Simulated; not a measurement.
# SrW2: a trial structure relaxed

Aim: relax a trial structure of SrW2 and see where it ends.

Method: DFT PBE, scalar-relativistic, plane waves, PAW.

### Step 1. The structure to begin with

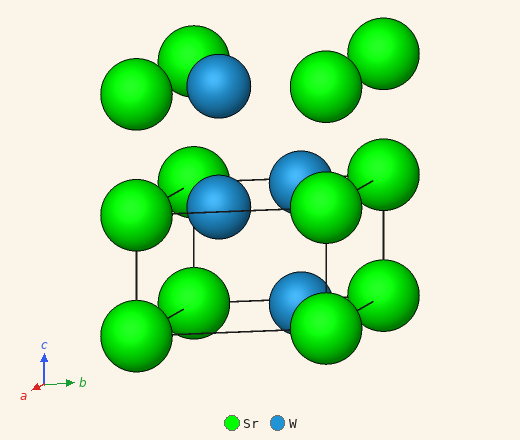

The starting structure, seen slightly off an axis (strontium green, tungsten blue). 1×1×2 cells are drawn. Atoms on the faces are drawn again on the opposite ones.

As a file:

```xyz
3
Lattice="5.0136 0.0000 0.0000 -2.5068 4.3419 0.0000 0.0000 0.0000 3.1677" Properties=species:S:1:pos:R:3 pbc="T T T"
Sr    0.0000    0.0000    0.0000
W     2.5068    1.4473    3.0278
W     0.0000    2.8946    0.1399
```

The cell is invented: species swapped into a database cell of TbHg2 (P-3m1, No. 164), with Sr on the Tb sites and W on the Hg sites. Lengths come from tabulated atomic sizes and are only a guess.

### Step 2. The guess as it stands, on a coarse mesh

File input.yaml:

```yaml
crystal:
  lattice:
    - [5.01363966, 0.0, 0.0]
    - [-2.50681983, 4.34193931, 0.0]
    - [0.0, 0.0, 3.16767921]
  atoms:
    - { symbol: Sr, position: [0.0, 0.0, 0.0] }
    - { symbol: W, position: [0.66666667, 0.33333333, 0.95583999] }
    - { symbol: W, position: [0.33333333, 0.66666667, 0.04416001] }
basis:
  ecutwfc: 420
kpoints:
  mp_grid: { grid: [6, 6, 6] }
hamiltonian:
  xc: pbe
scf:
  occupations: { method: gaussian, width: 0.1 }
  lower_state_search: "off"
output:
  forces: true
  stress: true
  eigenvalues: true
```

Started as:

```console
> dft run input.yaml --threads 1 --pin off --max-ram 2048MiB --backend cpu --events-out ev --progress --plain --runs-dir out
```

The log of the run, cut to the lines that bear on the results:

```text
[...]
SCF converged after 6 iterations
Free energy (F): -24307.898877 eV
[...]
E sigma→0 (E₀):  -24307.889279 eV
Entropy (-TS):   -0.019197 eV (-6.399 meV/atom)
Fermi energy:    14.178760 eV
[...]
--- Forces (eV/Å), atoms counted from 1 ---
  atom   1  Sr     0.00000000     0.00000000     0.00000000
  atom   2  W     -0.00000000    -0.00000000    -0.92120280
  atom   3  W      0.00000000     0.00000000     0.92120280
[...]
--- Stress (GPa, compression-positive) ---
        2.074228      -0.000000      -0.000000
       -0.000000       2.074228      -0.000000
       -0.000000      -0.000000     -22.034759
  P = ⅓ Tr σ = -5.9621 GPa (-59.621 kbar)
--- Band table (eV; the first three rows and the last of 34) ---
  k-point 0: bands = ["-59.9048", "-59.8641", "-24.2443", "-24.2443", "-24.0610", "-24.0027", "-23.9211", "-23.9211", "-20.6914", "-3.0204", "-3.0204", "-2.1570", "7.7078", "11.7019", "12.3216", "12.8252", "12.8252", "13.8249", "13.8249", "14.7880", "14.7880", "15.6729", "15.6729"]
[...]
```

Run time: 2.4 s. Hardware: 1 thread of Arm Neoverse V2, shared host; peak memory 0.34 GiB.

The probe gives pressure -6.0 GPa, largest force 0.92 eV/Å, gap on this mesh none (metal). A guess like this is first relaxed loosely on the coarse mesh.

### Step 3. Rough relaxation on the coarse mesh

input.yaml: that of step 2 with these lines changed.

```diff
@@ -22 +22,6 @@
   eigenvalues: true
+relax:
+  adjacent_minimum: "off"
+  f_tol: 0.04
+  max_steps: 70
+  cell: { stress_tol: 0.4 }
```

Started as:

```console
> dft run input.yaml --threads 1 --pin off --max-ram 2048MiB --backend cpu --events-out ev --progress --plain --runs-dir out
```

The log of the run:

```text
Warning: RAYON_NUM_THREADS=1 ignored (pool sized by the plan → 1); use --threads N
Engine: dft, aarch64-unknown-linux-gnu
Pseudopotentials: kind: paw
Pseudopotential: Sr, paw, valence charge 10, recommended cutoff 420 eV (normal), Sr.paw
Pseudopotential: W, paw, valence charge 14, recommended cutoff 420 eV (normal), W.paw
Functional definition: PBE
  parameter kappa = 0.804
  parameter beta = 0.06672455060314922
  exchange = pbe_x(kappa = kappa, mu = beta*pi^2/3)
  correlation = pbe_c(beta = beta)
Crystal: 3 atoms, lattice volume = 68.957 Å³
Basis set: ecut = 420 eV, 1349 PW (Γ), exchange–correlation on 72×72×48 points (8 copies of the dense FFT grid, shifted against one another)
Bands: 23, of which v1, the nominal top of the filled ones, is band 19 counted from 1 (18 counted from 0)
Symmetry: 12 space group operations
Space group: P-3m1 (ITA 164), of the structure as read, at distance tolerance 4.1e-5 Å
k-points: 34 of 216
Non-local potential: Sr, projectors of the file, l = 0: 3, l = 1: 2, l = 2: 2
Non-local potential: W, projectors of the file, l = 0: 3, l = 1: 2, l = 2: 2, l = 3: 1
PAW form: soft (Blöchl's): semilocal exchange-correlation on the pseudo side does not see the compensation charge
PAW one-centre angular grid: Sr, 110 points (default); XC on 64 Gauss nodes
PAW one-centre angular grid: W, 590 points (default); XC on 64 Gauss nodes
Initial density: superposition of atomic densities (neutral atoms: chi_scale 0, normalization atom), corrected by the library's trained network
Initial wavefunctions: pseudopotential atomic-orbital guess
Functional: x = pbe(κ = 0.804, μ = 0.2195149727645171), c = pbe(β = 0.06672455060314922)
SCF iter   1: F=—  HF=-24307.903205 eV  |F-HF|=—  |Δ(HF+E_count)|=         —  Δρ=4.25e-3  dr2=2.27e-2  ethr=1.77e-3  ⟨swp⟩=6.1  Hψ=4277  notcnv=0
preconditioner: auto → Kerker (q_TF=auto, 2.470 Å⁻¹)  [metal: Δε(μ)=0.036 eV  Ē_g=7.709 eV  σ=0.100 eV  W_gap=0.20  n_scr=20 (ndim 8)  ℏωp=20.0 eV  f_vac=0.000  D(μ)=3.83/eV (n_scr^D=32)]
SCF iter   2: F=—  HF=-24307.900576 eV  |F-HF|=—  |Δ(HF+E_count)|=   2.63e-3  Δρ=2.51e-3  dr2=8.37e-3  ethr=5.98e-5  ⟨swp⟩=1.2  Hψ=1081  notcnv=0  defer=1
SCF iter   3: F=—  HF=-24307.898947 eV  |F-HF|=—  |Δ(HF+E_count)|=   1.63e-3  Δρ=4.43e-4  dr2=2.60e-4  ethr=2.20e-5  ⟨swp⟩=2.0  Hψ=1024  notcnv=0  defer=1
SCF iter   4: F=—  HF=-24307.898889 eV  |F-HF|=—  |Δ(HF+E_count)|=   5.79e-5  Δρ=1.41e-4  dr2=2.24e-5  ethr=6.85e-7  ⟨swp⟩=2.1  Hψ=1027  notcnv=0  defer=1
SCF iter   5: F=—  HF=-24307.898877 eV  |F-HF|=—  |Δ(HF+E_count)|=   1.22e-5  Δρ=3.88e-5  dr2=1.00e-6  ethr=5.89e-8  ⟨swp⟩=2.1  Hψ=1120  notcnv=0  defer=1
SCF iter   6: F=-24307.898877 eV  HF=-24307.898877 eV  |F-HF|=2.57e-8  |Δ(HF+E_count)|=   3.96e-7  Δρ=7.48e-6  dr2=3.39e-8  ethr=2.63e-10  ⟨swp⟩=7.3  Hψ=3882  notcnv=0
SCF 1 converged in 6 iterations: F = -24307.898877 eV  dr2 = 3.39e-8
relax step   1: F+E_penalty+E_count = -24307.89887694 eV  Δ(F+E_penalty+E_count) = +0.000e0 eV  max|allowed force component| = 9.212e-1 eV/Å  Δτ_max = 0.0000 Å  P = -5.962 GPa  Ω = 68.957 Å³  (6 SCF iters, dr2 threshold 1.00e-7 eV, accepted)
Crystal: 3 atoms, lattice volume = 66.060 Å³
Basis set: ecut = 420 eV, 1289 PW (Γ), exchange–correlation on 72×72×48 points (8 copies of the dense FFT grid, shifted against one another)
Initial density: handed on by an earlier stage of this run
Initial wavefunctions: those handed on with the density
iter 1 solved again at ethr=1.84e-4 eV; its pass at ethr=3.10e-3 eV (dr2=6.99e-2 eV) is discarded
SCF iter   1: F=—  HF=-24308.511100 eV  |F-HF|=—  |Δ(HF+E_count)|=         —  Δρ=1.13e-2  dr2=7.11e-2  ethr=1.84e-4  ⟨swp⟩=1.2  Hψ=4936  notcnv=0
preconditioner: auto → none  [metal: Δε(μ)=0.013 eV  Ē_g=7.851 eV  σ=0.100 eV  W_gap=0.07  n_scr=8 (ndim 8)  ℏωp=20.4 eV  f_vac=0.000  D(μ)=4.33/eV (n_scr^D=44)]
SCF iter   2: F=—  HF=-24308.495374 eV  |F-HF|=—  |Δ(HF+E_count)|=   1.57e-2  Δρ=4.92e-3  dr2=7.54e-3  ethr=1.84e-4  ⟨swp⟩=2.0  Hψ=1124  notcnv=0
SCF iter   3: F=—  HF=-24308.494579 eV  |F-HF|=—  |Δ(HF+E_count)|=   7.95e-4  Δρ=2.13e-3  dr2=1.45e-3  ethr=1.98e-5  ⟨swp⟩=2.0  Hψ=1026  notcnv=0
SCF iter   4: F=—  HF=-24308.494511 eV  |F-HF|=—  |Δ(HF+E_count)|=   6.78e-5  Δρ=4.10e-4  dr2=4.96e-5  ethr=3.81e-6  ⟨swp⟩=2.0  Hψ=1016  notcnv=0
SCF iter   5: F=—  HF=-24308.494492 eV  |F-HF|=—  |Δ(HF+E_count)|=   1.96e-5  Δρ=6.82e-5  dr2=1.00e-6  ethr=1.31e-7  ⟨swp⟩=2.0  Hψ=1112  notcnv=0
SCF iter   6: F=-24308.494492 eV  HF=-24308.494492 eV  |F-HF|=1.03e-8  |Δ(HF+E_count)|=   3.14e-7  Δρ=8.52e-6  dr2=2.58e-8  ethr=7.89e-10  ⟨swp⟩=7.0  Hψ=3837  notcnv=0
SCF 2 converged in 6 iterations: F = -24308.494492 eV  dr2 = 2.58e-8
relax step   2: F+E_penalty+E_count = -24308.49449189 eV  Δ(F+E_penalty+E_count) = -5.956e-1 eV  max|allowed force component| = 9.895e-1 eV/Å  Δτ_max = 0.0839 Å  P = -5.153 GPa  Ω = 66.060 Å³  energy of the carried Pulay correction = +4.747e-4 eV  (6 SCF iters, dr2 threshold 3.00e-7 eV, accepted)
Crystal: 3 atoms, lattice volume = 62.945 Å³
Basis set: ecut = 420 eV, 1251 PW (Γ), exchange–correlation on 72×72×48 points (8 copies of the dense FFT grid, shifted against one another)
iter 1 solved again at ethr=3.12e-4 eV; its pass at ethr=3.10e-3 eV (dr2=1.19e-1 eV) is discarded
SCF iter   1: F=—  HF=-24309.064664 eV  |F-HF|=—  |Δ(HF+E_count)|=         —  Δρ=1.51e-2  dr2=1.21e-1  ethr=3.12e-4  ⟨swp⟩=1.0  Hψ=5055  notcnv=0
preconditioner: auto → Kerker (q_TF=auto, 2.508 Å⁻¹)  [metal: Δε(μ)=0.036 eV  Ē_g=8.040 eV  σ=0.100 eV  W_gap=0.20  n_scr=14 (ndim 8)  ℏωp=20.9 eV  f_vac=0.000  D(μ)=3.58/eV (n_scr^D=32)]
SCF iter   2: F=—  HF=-24309.042908 eV  |F-HF|=—  |Δ(HF+E_count)|=   2.18e-2  Δρ=8.62e-3  dr2=4.00e-2  ethr=3.12e-4  ⟨swp⟩=1.1  Hψ=785  notcnv=0
SCF iter   3: F=—  HF=-24309.032644 eV  |F-HF|=—  |Δ(HF+E_count)|=   1.03e-2  Δρ=1.13e-3  dr2=8.48e-4  ethr=1.05e-4  ⟨swp⟩=2.1  Hψ=1072  notcnv=0
SCF iter   4: F=—  HF=-24309.032589 eV  |F-HF|=—  |Δ(HF+E_count)|=   5.48e-5  Δρ=2.82e-4  dr2=5.15e-5  ethr=2.23e-6  ⟨swp⟩=2.3  Hψ=1175  notcnv=0
SCF iter   5: F=—  HF=-24309.032565 eV  |F-HF|=—  |Δ(HF+E_count)|=   2.40e-5  Δρ=6.04e-5  dr2=4.04e-6  ethr=1.36e-7  ⟨swp⟩=2.3  Hψ=1169  notcnv=0
SCF iter   6: F=-24309.032565 eV  HF=-24309.032565 eV  |F-HF|=5.16e-8  |Δ(HF+E_count)|=   5.66e-8  Δρ=1.49e-5  dr2=1.66e-7  ethr=7.89e-10  ⟨swp⟩=5.1  Hψ=4102  notcnv=0
SCF 3 converged in 6 iterations: F = -24309.032565 eV  dr2 = 1.66e-7
relax step   3: F+E_penalty+E_count = -24309.03256492 eV  Δ(F+E_penalty+E_count) = -5.381e-1 eV  max|allowed force component| = 9.003e-1 eV/Å  Δτ_max = 0.1221 Å  P = -3.122 GPa  Ω = 62.945 Å³  energy of the carried Pulay correction = +1.008e-3 eV  (6 SCF iters, dr2 threshold 3.00e-7 eV, accepted)
[... from here on, the SCF cycles and remarks between the steps are left out ...]
relax step   4: F+E_penalty+E_count = -24309.31865700 eV  Δ(F+E_penalty+E_count) = -2.861e-1 eV  max|allowed force component| = 2.609e-1 eV/Å  Δτ_max = 0.1978 Å  P = +0.357 GPa  Ω = 60.227 Å³  energy of the carried Pulay correction = +1.495e-3 eV  (6 SCF iters, dr2 threshold 3.00e-7 eV, accepted)
relax step   5: F+E_penalty+E_count = -24309.35204861 eV  Δ(F+E_penalty+E_count) = -3.339e-2 eV  max|allowed force component| = 2.909e-1 eV/Å  Δτ_max = 0.0838 Å  P = -2.558 GPa  Ω = 61.601 Å³  energy of the carried Pulay correction = +1.247e-3 eV  (6 SCF iters, dr2 threshold 3.00e-7 eV, accepted)
relax step   6: F+E_penalty+E_count = -24309.49761254 eV  Δ(F+E_penalty+E_count) = -1.456e-1 eV  max|allowed force component| = 7.041e-1 eV/Å  Δτ_max = 0.1951 Å  P = -2.240 GPa  Ω = 61.078 Å³  energy of the carried Pulay correction = +1.341e-3 eV  (6 SCF iters, dr2 threshold 3.00e-7 eV, accepted)
relax step   7: F+E_penalty+E_count = -24309.79851847 eV  Δ(F+E_penalty+E_count) = -3.009e-1 eV  max|allowed force component| = 7.991e-1 eV/Å  Δτ_max = 0.1957 Å  P = -2.328 GPa  Ω = 60.658 Å³  energy of the carried Pulay correction = +1.417e-3 eV  (6 SCF iters, dr2 threshold 3.00e-7 eV, accepted)
relax step   8: F+E_penalty+E_count = -24309.94707098 eV  Δ(F+E_penalty+E_count) = -1.486e-1 eV  max|allowed force component| = 3.318e-1 eV/Å  Δτ_max = 0.1931 Å  P = +0.261 GPa  Ω = 59.721 Å³  energy of the carried Pulay correction = +1.588e-3 eV  (6 SCF iters, dr2 threshold 3.00e-7 eV, accepted)
relax step   9: F+E_penalty+E_count = -24309.91692205 eV  Δ(F+E_penalty+E_count) = +3.015e-2 eV  max|allowed force component| = 4.371e-1 eV/Å  Δτ_max = 0.0697 Å  P = +3.404 GPa  Ω = 57.915 Å³  energy of the carried Pulay correction = +1.926e-3 eV  (6 SCF iters, dr2 threshold 3.00e-7 eV, rejected (line search))
relax step  10: F+E_penalty+E_count = -24309.98526018 eV  Δ(F+E_penalty+E_count) = -3.819e-2 eV  max|allowed force component| = 4.258e-2 eV/Å  Δτ_max = 0.0294 Å  P = -0.437 GPa  Ω = 59.793 Å³  energy of the carried Pulay correction = +1.575e-3 eV  (7 SCF iters, accepted)
relax step  11: F+E_penalty+E_count = -24309.98615074 eV  Δ(F+E_penalty+E_count) = -8.906e-4 eV  max|allowed force component| = 1.861e-3 eV/Å  Δτ_max = 0.0043 Å  P = +0.059 GPa  Ω = 59.531 Å³  energy of the carried Pulay correction = +1.623e-3 eV  (6 SCF iters, dr2 threshold 3.00e-7 eV, accepted)
Basis set: ecut = 420 eV, 1155 PW (Γ), exchange–correlation on 72×72×40 points (8 copies of the dense FFT grid, shifted against one another)
Initial wavefunctions: pseudopotential atomic-orbital guess (no wavefunctions were taken with the density)
iter 1 solved again at ethr=6.80e-8 eV; its pass at ethr=3.10e-3 eV (dr2=2.58e-5 eV) is discarded
SCF iter   1: F=—  HF=-24309.985042 eV  |F-HF|=—  |Δ(HF+E_count)|=         —  Δρ=2.30e-4  dr2=4.08e-6  ethr=6.80e-8  ⟨swp⟩=4.0  Hψ=6690  notcnv=0
preconditioner: auto → none  [metal: Δε(μ)=0.027 eV  Ē_g=7.956 eV  σ=0.100 eV  W_gap=0.15  n_scr=8 (ndim 8)  ℏωp=21.5 eV  f_vac=0.000  D(μ)=2.63/eV (n_scr^D=26)]
SCF iter   2: F=—  HF=-24309.984993 eV  |F-HF|=—  |Δ(HF+E_count)|=   4.91e-5  Δρ=1.12e-4  dr2=9.04e-7  ethr=1.07e-8  ⟨swp⟩=2.5  Hψ=1319  notcnv=0
SCF iter   3: F=—  HF=-24309.984994 eV  |F-HF|=—  |Δ(HF+E_count)|=   8.48e-7  Δρ=8.21e-6  dr2=4.35e-8  ethr=2.38e-9  ⟨swp⟩=2.9  Hψ=1453  notcnv=0
SCF iter   4: F=—  HF=-24309.984994 eV  |F-HF|=—  |Δ(HF+E_count)|=   4.75e-9  Δρ=3.03e-6  dr2=3.05e-9  ethr=1.14e-10  ⟨swp⟩=2.0  Hψ=1032  notcnv=0
iter 5 did not close the SCF: its close was put off for the readings that it lacked (scf_convergence_deferred on its scf_iter line)
SCF iter   5: F=-24309.984994 eV  HF=-24309.984994 eV  |F-HF|=0.00e0  |Δ(HF+E_count)|=  2.62e-10  Δρ=7.79e-7  dr2=1.19e-10  ethr=8.04e-12  ⟨swp⟩=2.0  Hψ=1128  notcnv=0
SCF iter   6: F=-24309.984994 eV  HF=-24309.984994 eV  |F-HF|=7.28e-12  |Δ(HF+E_count)|=  2.55e-11  Δρ=1.47e-7  dr2=3.45e-12  ethr=1.00e-12  ⟨swp⟩=2.1  Hψ=2311  notcnv=0
SCF 12 converged in 6 iterations: F = -24309.984994 eV  dr2 = 3.45e-12
relax step  12: F+E_penalty+E_count = -24309.98499373 eV  Δ(F+E_penalty+E_count) = +1.157e-3 eV  max|allowed force component| = 1.816e-3 eV/Å  Δτ_max = 0.0000 Å  P = +0.048 GPa  Ω = 59.531 Å³  stress off target by 9.36e-2 GPa  SCF on the basis re-selected at this cell (its energy is not comparable with the rows above)  (6 SCF iters)
basis re-selected at this cell: Δ(F+E_penalty+E_count) = +1.157e-3 eV, ΔP = -0.011 GPa vs the last step (what re-selecting the basis moved, of the pressure what is left beyond the Pulay correction that the steps carried, after the strain that the cell walked since its last selection, with what the two solves' SCF thresholds leave and, on support functions, any second-order correction that the steps lacked; it is no measure of the basis error at this ecutwfc). The dense FFT grid was sized anew with the basis: this SCF ran on 36×36×20 points, the steps before it on 36×36×24, so part of this shift can come from that change (see relax.cell in the input reference). This SCF's stress stands 9.36e-2 GPa from its target on what of the cell is left free (relax.cell.stress_tol is 4.00e-1 GPa) and its largest allowed force component is 1.82e-3 eV/Å (relax.f_tol is 4.00e-2 eV/Å): within both
SCF converged after 6 iterations
Free energy (F): -24309.984994 eV
Harris-Foulkes:  -24309.984994 eV  (|F-HF|=7.28e-12)
Internal energy: -24309.971820 eV  (E = F + TS)
E sigma→0 (E₀):  -24309.978407 eV
Entropy (-TS):   -0.013174 eV (-4.391 meV/atom)
Fermi energy:    16.649739 eV
--- Per-component energies (eV) ---
  E_band       = -315.667091
  E_kinetic    = 1144.532969
  E_local      = -2076.305930  (includes V_loc(G=0)·N_el)
  E_nonlocal   = 207.415411
  E_hartree    = 668.354058
  E_xc         = -705.462563
  E_vxc        = -637.650664  (∫ρ·V_xc dr)
  E_paw        = -19819.790578  (= ΣΔE_a)
  E_vpaw       = -290.366882  (= ΣTr[D̂ρ^β])
  E_aug_tail   = -0.000132  (compensation charges beyond the density's cutoff)
  E_ewald      = -3728.715055
  E_smearing   = -0.013174  (= −TS)
  E_closure    = -0.000000  (closes the sum)
  Σ components = -24309.984994   (vs F -24309.984994, Δ=0.00e0)
--- Forces (eV/Å), atoms counted from 1 ---
  atom   1  Sr    -0.00000000     0.00000000     0.00000000
  atom   2  W      0.00000000    -0.00000000     0.00181585
  atom   3  W     -0.00000000     0.00000000    -0.00181585
  max |Σ_I F_I| component: 8.10e-18 eV/Å
--- Stress (GPa, compression-positive) ---
        0.093580      -0.000000       0.000000
       -0.000000       0.093580      -0.000000
        0.000000      -0.000000      -0.042621
  P = ⅓ Tr σ = 0.0482 GPa (0.482 kbar)
--- Band table (eV; the first three rows and the last of 34) ---
  k-point 0: bands = ["-57.0773", "-57.0410", "-21.4409", "-21.4409", "-21.1507", "-21.1507", "-20.9303", "-20.9245", "-17.9240", "-0.1434", "-0.1434", "1.5328", "9.6914", "13.3878", "14.3299", "15.2081", "15.2081", "15.9489", "15.9489", "17.9323", "17.9323", "18.8166", "19.2366"]
  k-point 1: bands = ["-57.0661", "-57.0309", "-21.4164", "-21.4164", "-21.1376", "-21.1376", "-21.1205", "-21.0921", "-17.7910", "-0.0103", "-0.0103", "0.5601", "10.5275", "14.4771", "14.7024", "14.7024", "15.3393", "15.7289", "15.7289", "17.0651", "17.0651", "18.8417", "18.8417"]
  k-point 2: bands = ["-57.0434", "-57.0106", "-21.4767", "-21.4264", "-21.3662", "-21.3662", "-21.1119", "-21.1119", "-17.5100", "-1.0638", "0.2725", "0.2725", "12.4630", "13.5841", "13.5841", "15.2846", "15.2846", "15.9631", "16.0069", "16.0069", "18.4375", "18.4375", "18.5152"]
  k-point 33: bands = ["-57.0162", "-57.0162", "-21.6304", "-21.6304", "-21.3715", "-21.2066", "-21.2066", "-21.0728", "-17.3619", "-1.7412", "0.4058", "0.4058", "13.3040", "13.5697", "13.5697", "15.3227", "15.7197", "15.7197", "16.2841", "16.6627", "16.6627", "18.8464", "19.0061"]
--- Relaxed structure (11 steps of the walk, 10 accepted, 1 SCFs on fresh bases) ---
  F+E_penalty+E_count = -24309.98499373 eV   max|allowed force component| = 1.816e-3 eV/Å   (the final SCF, on the basis selected at the relaxed cell)
  cell:  # Å, volume = 59.5311 Å³
    - [4.94871426641331, -4.2973142956691257e-33, -7.060225816116308e-17]
    - [-2.474357133206655, 4.285712270784399, 3.530112908058155e-17]
    - [-4.460737519007068e-17, 8.380844377687231e-33, 2.806912355394501]
  atoms:
    - { symbol: Sr, position: [-7.4558643406721105e-34, 9.579760106933296e-35, -8.762116923963683e-18] }
    - { symbol: W, position: [0.6666666666666666, 0.3333333333333333, 0.6282084722525756] }
    - { symbol: W, position: [0.3333333333333333, 0.6666666666666666, 0.3717915277474243] }
```

Run time: 35 s. Hardware: 1 thread of Arm Neoverse V2, shared host; peak memory 0.36 GiB.

Relaxation path:

```
step  E - E(step 1) (eV/cell)  largest force component (eV/Å)  pressure (GPa)  volume (Å³)
   1                   0.0000                          0.9212           -5.96        68.96
   2                  -0.5956                          0.9895           -5.15        66.06
   3                  -1.1337                          0.9003           -3.12        62.95
   4                  -1.4198                          0.2609            0.36        60.23
   5                  -1.4532                          0.2909           -2.56        61.60
   6                  -1.5987                          0.7041           -2.24        61.08
   7                  -1.8996                          0.7991           -2.33        60.66
   8                  -2.0482                          0.3318            0.26        59.72
   9                  -2.0180                          0.4371            3.40        57.91
  10                  -2.0864                          0.0426           -0.44        59.79
  11                  -2.0873                          0.0019            0.06        59.53
  12                  -2.0861                          0.0018            0.05        59.53
```

Step 1 is the start. Step 12 repeats the geometry before it on a plane-wave basis chosen anew for that cell, so its energy need not be comparable with the rows above. Step 9 was tried and not accepted.

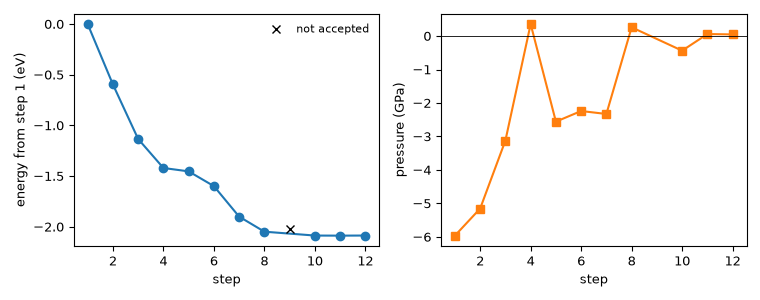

Energy and pressure along the relaxation.

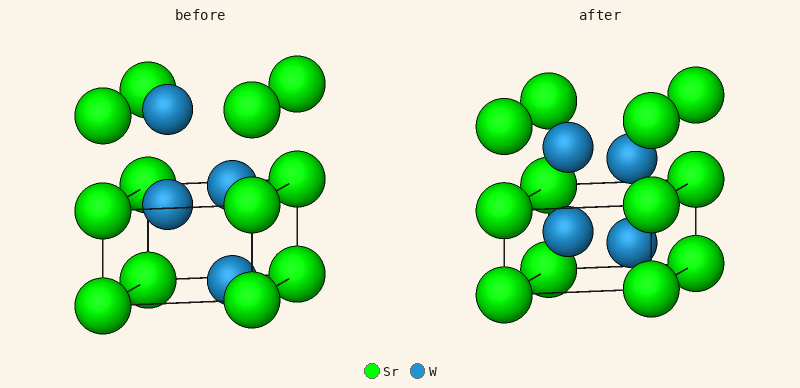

The structure before (left) and after (right) the relaxation, drawn at the same scale.

|  | before | after | change |
| --- | --- | --- | --- |
| a (Å) | 5.014 | 4.949 | -1.3 % |
| b (Å) | 5.014 | 4.949 | -1.3 % |
| c (Å) | 3.168 | 2.807 | -11.4 % |
| volume (Å³/atom) | 22.99 | 19.84 | -13.7 % |
| shortest distance (Å) | 2.898 | 2.807 | -3.1 % |
| space group (0.01 Å) | P-3m1 | P-3m1 | same |

Forces and stress were held to the start's 12 operations: a distortion of lower symmetry was not tested.

(Continued in part 2 of 2.)
